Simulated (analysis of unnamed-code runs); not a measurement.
# Polaron hop: hole on S in Gd₂SO₂

In Gd₂SO₂ (P3̄m1) one electron was removed, and the hole traps itself on an S atom with the lattice distorted round it. The picture follows the energy (PBEsol+U, 60 atoms) while all atoms move in a straight line from the structure with the hole on one atom to that with it on another, 3.8 Å away, keeping the lowest state found at each point.

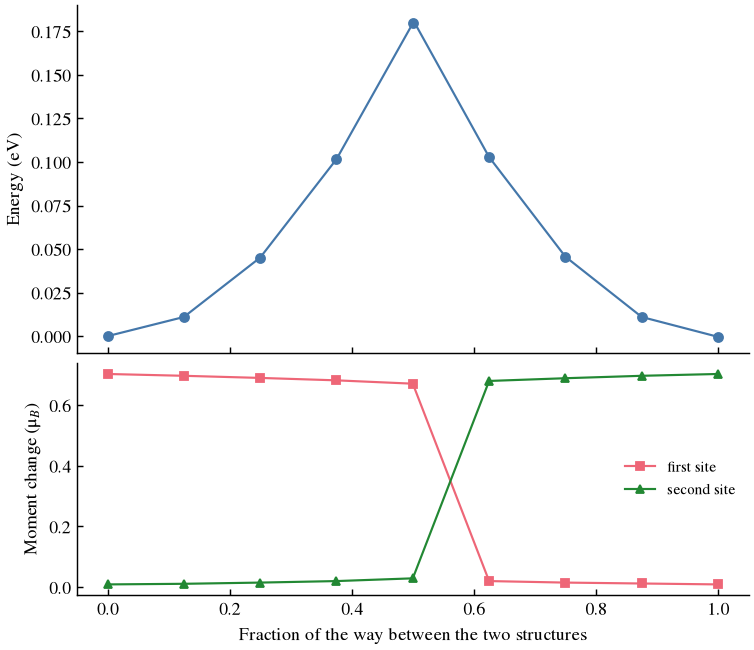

The energy rises to about 0.18 eV, where the state with the hole on the first atom crosses that with it on the second, 0.50 of the way along, and both ends are alike. At the start the hole sits on the first S atom, whose moment differs from that in the host by 0.70 μB; at the end it sits on the second. The straight line between the structures isn't the lowest path, and only a few of its points were run, so this is a rough figure for the barrier. Both the trapping and the barrier depend on the U that was chosen. The host's structure is taken as given; whether Gd₂SO₂ has it at room conditions isn't tested.

Unless a measurement is named, the values are calculated.

Wall times in the study that this comes from, which may hold more runs than are used here (PBEsol+U, spin-polarised, Gd2SO2, cutoff 420 eV), all on 8 threads of Arm Neoverse V2, shared host:

| run | atoms | charge | k-mesh | runs | wall time |
| --- | --- | --- | --- | --- | --- |
| cell relaxation | 5 | 0 | 8×8×4 | 1 | 21 s |
| relaxation of atoms | 60 | 0 | 1×1×1 | 1 | 1.7 min |
| relaxation of atoms | 60 | +1 | 1×1×1 | 2 | 7.8 to 8.5 min each |
| SCF, from a saved state | 60 | +1 | 1×1×1 | 10 | 34 to 70 s each |
| SCF | 60 | +1 | 1×1×1 | 1 | 89 s |

Each time is that of one step. Some steps read the files of earlier runs, which need not all be listed here.
